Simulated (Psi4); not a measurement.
# AsH3 (arsine): PBE/cc-pVTZ

Aim: the vertical ionisation energy of AsH3 (arsine) at PBE/cc-pVTZ, from 2 runs. 

The results are computed with Psi4 1.11.

**What was measured.**

NIST CCCBDB quotes, for the gas: dipole moment 0.2 D.

The runs below are set against these values where they give the same quantity.

## Step 1: The molecule

AsH3 has 4 atoms, charge 0, and is taken as a singlet. As SMILES, `[AsH3]`. The coordinates come from a PBE0-D4/def2-TZVP relaxation.

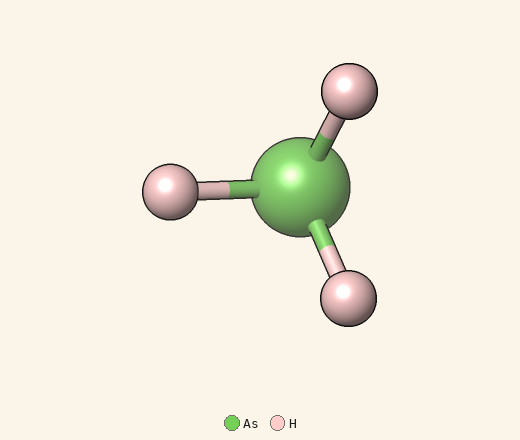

Viewed from a chosen angle; arsenic green, hydrogen pink.

## Step 2: Energy and gradient at PBE/cc-pVTZ

job.in reads:

```
memory 1600 MB

molecule molecule1 {
  0 1
  As    -0.40780290     0.92143046    -0.65384524
  H      0.66121517     1.19109438     2.00197586
  H     -2.01822750    -1.33320178     0.11546227
  H      1.76481523    -0.77951203    -1.46359288
  units au
  symmetry c1
  no_reorient
  no_com
}

set {
  basis cc-pVTZ
  puream true
  e_convergence 1e-09
  d_convergence 1e-08
  scf_type pk
  dft_radial_points 99
  dft_spherical_points 590
}

e_tot, wfn = gradient("pbe", return_wfn=True)
oeprop(wfn, "DIPOLE", "QUADRUPOLE", "MAYER_INDICES")
```

On the command line:

```
$ psi4 -n 1 job.in job.out
```

job.out:

```text
[...]
  Running in c1 symmetry.
[...]
  Nuclear repulsion =   35.153177912119602
[...]
  Multiplicity = 1
[...]
  Nalpha       = 18
  Nbeta        = 18
[...]
    Number of basis functions: 85
[...]
   @RKS iter   1: -2236.20531608140391   -1.78087e+00   2.54429e-02 DIIS/ADIIS
[...]
   @RKS iter   9: -2237.35814272880725   -2.54659e-11   6.15201e-09 DIIS
[...]
    Orbital Energies [Eh]
    ---------------------
    Doubly Occupied:
       1A   -424.125386     2A    -53.205140     3A    -47.586949
       4A    -47.586949     5A    -47.585526     6A     -6.732975
       7A     -4.835648     8A     -4.835648     9A     -4.830935
      10A     -1.510516    11A     -1.510516    12A     -1.507067
      13A     -1.507066    14A     -1.505106    15A     -0.581292
      16A     -0.329602    17A     -0.329599    18A     -0.246996
[...]
  @RKS Final Energy: -2237.35814272880725
   => Energetics <=
    Nuclear Repulsion Energy =             35.1531779121196024
    One-Electron Energy =               -3185.7829323148894218
    Two-Electron Energy =                 997.0306088871520842
    DFT Exchange-Correlation Energy =     -83.7589972131897866
    Empirical Dispersion Energy =           0.0000000000000000
    VV10 Nonlocal Energy =                  0.0000000000000000
    Total Energy =                      -2237.3581427288072518
[...]
  -Total Gradient:
     Atom            X                  Y                   Z
    ------   -----------------  -----------------  -----------------
       1        0.002976324851    -0.006749321343     0.004791019433
       2       -0.001691452072     0.000265833241    -0.003956083903
       3        0.001858885858     0.003613489886    -0.001460839724
       4       -0.003143732138     0.002869868278     0.000626058567
[...]
 Multipole Moments:
 ------------------------------------------------------------------------------------
     Multipole            Electronic (a.u.)      Nuclear  (a.u.)        Total (a.u.)
 ------------------------------------------------------------------------------------
 L = 1.  Multiply by 2.5417464519 to convert [e a0] to [Debye]
 Dipole X            :         13.0959184          -13.0496928            0.0462256
 Dipole Y            :        -29.5900773           29.4855857           -0.1044915
 Dipole Z            :         20.9971893          -20.9230477            0.0741416
 Magnitude           :                                                    0.1362067
 L = 2.  Multiply by 1.3450342976 to convert [e a0^2] to [Debye ang]
 Quadrupole XX       :        -27.9916610           13.1130263          -14.8786347
 Quadrupole XY       :         10.7429258          -10.2975670            0.4453588
[...]
```

Wall time 1.9 min (1 thread of AMD EPYC, shared host); peak memory 1.7 GiB.

## Step 3: The doublet cation

ash3.xyz reads:

```xyz
4
AsH3
As    -0.215800     0.487600    -0.346000
H      0.349900     0.630300     1.059400
H     -1.068000    -0.705500     0.061100
H      0.933900    -0.412500    -0.774500
```

job.py reads:

```python
import psi4

psi4.set_memory(1600000000)
psi4.set_num_threads(1)
psi4.core.set_output_file('output.dat', False)

with open('ash3.xyz') as f:
    atoms = ''.join(f.readlines()[2:])
molecule = psi4.geometry('1 2\n' + atoms + 'symmetry c1\nno_reorient\nno_com')

options = {'reference': 'uks', 'puream': True, 'e_convergence': 1e-09, 'd_convergence': 1e-08, 'scf_type': 'pk', 'dft_radial_points': 99, 'dft_spherical_points': 590, 'maxiter': 100}
psi4.set_options(options)

e, wfn = psi4.gradient("pbe/cc-pVTZ", molecule=molecule, return_wfn=True)
psi4.oeprop(wfn, "WIBERG_LOWDIN_INDICES", "QUADRUPOLE", "MAYER_INDICES")
print('gradient / Eh bohr^-1')
print(e.np.round(6))
print(f'energy = {wfn.energy():.10f} Eh')
```

On the command line:

```
$ python job.py
```

output.dat, shortened:

```text
[...]
  Running in c1 symmetry.
[...]
  Nuclear repulsion =   35.153177936618192
[...]
  Multiplicity = 2
[...]
  Nalpha       = 18
  Nbeta        = 17
[...]
    Number of basis functions: 85
[...]
   @UKS iter   1: -2236.09636446970217   -1.67192e+00   2.36463e-02 ADIIS/DIIS
[...]
   @UKS iter  10: -2236.97612946483787   -7.27596e-12   5.28725e-09 DIIS
[...]
   @S^2 Observed:                7.517185620E-01
[...]
  @UKS Final Energy: -2236.97612946483787
   => Energetics <=
    Nuclear Repulsion Energy =             35.1531779366181922
    One-Electron Energy =               -3174.0503579922778954
    Two-Electron Energy =                 985.4021006253669839
    DFT Exchange-Correlation Energy =     -83.4810500345451203
    Empirical Dispersion Energy =           0.0000000000000000
    VV10 Nonlocal Energy =                  0.0000000000000000
    Total Energy =                      -2236.9761294648378680
[...]
  -Total Gradient:
     Atom            X                  Y                   Z
    ------   -----------------  -----------------  -----------------
       1       -0.016871961572     0.038101115761    -0.027032496846
       2        0.002263118419    -0.022275064525    -0.002387336996
       3        0.019389146614    -0.006138338914     0.009666143540
       4       -0.004780565774    -0.009687192975     0.019753388808
[...]
 Multipole Moments:
 ------------------------------------------------------------------------------------
     Multipole            Electronic (a.u.)      Nuclear  (a.u.)        Total (a.u.)
 ------------------------------------------------------------------------------------
 L = 1.  Multiply by 2.5417464519 to convert [e a0] to [Debye]
 Dipole X            :         12.7557156          -13.0496927           -0.2939772
 Dipole Y            :        -28.8213458           29.4855857            0.6642399
 Dipole Z            :         20.4516865          -20.9230477           -0.4713612
 Magnitude           :                                                    0.8659206
 L = 2.  Multiply by 1.3450342976 to convert [e a0^2] to [Debye ang]
 Quadrupole XX       :        -24.1670188           13.1130263          -11.0539925
 Quadrupole XY       :          9.9687248          -10.2975669           -0.3288421
[...]
```

Standard output:

```text
gradient / Eh bohr^-1
[[-0.016872  0.038101 -0.027032]
 [ 0.002263 -0.022275 -0.002387]
 [ 0.019389 -0.006138  0.009666]
 [-0.004781 -0.009687  0.019753]]
energy = -2236.9761294648 Eh
```

It took 2.2 min on 1 thread of AMD EPYC, shared host; peak memory 1.7 GiB.

## Step 4: Outcome

At PBE/cc-pVTZ:

| quantity | value |
| --- | --- |
| singlet AsH3: total energy | -2237.35814 Eh |
| singlet AsH3: dipole moment | 0.35 D |
| singlet AsH3: HOMO energy | -6.72 eV |
| singlet AsH3: LUMO energy | -0.28 eV |
| singlet AsH3: HOMO–LUMO gap | 6.44 eV |
| singlet AsH3: largest force on an atom | 0.452 eV/Å |
| doublet cation: total energy | -2236.97613 Eh |
| doublet cation: HOMO energy (highest over α and β) | -15.66 eV |
| doublet cation: LUMO energy (lowest over α and β) | -14.07 eV |
| doublet cation: ⟨S²⟩ | 0.752 |
| doublet cation: largest force on an atom | 2.554 eV/Å |
| vertical ionisation energy (to the doublet cation) | 10.395 eV |

Removing an electron at fixed nuclei costs 10.40 eV (1003 kJ/mol). The largest force (singlet AsH3) is 0.45 eV/Å: the shape isn't a stationary point for this species at this level. The negative HOMO energy of the first species, 6.72 eV, lies 3.67 eV below that difference. At PBE/cc-pVTZ: Experiment gives 0.20 D for the dipole moment (NIST CCCBDB), so the computed value is 0.15 D (73 %) too high.
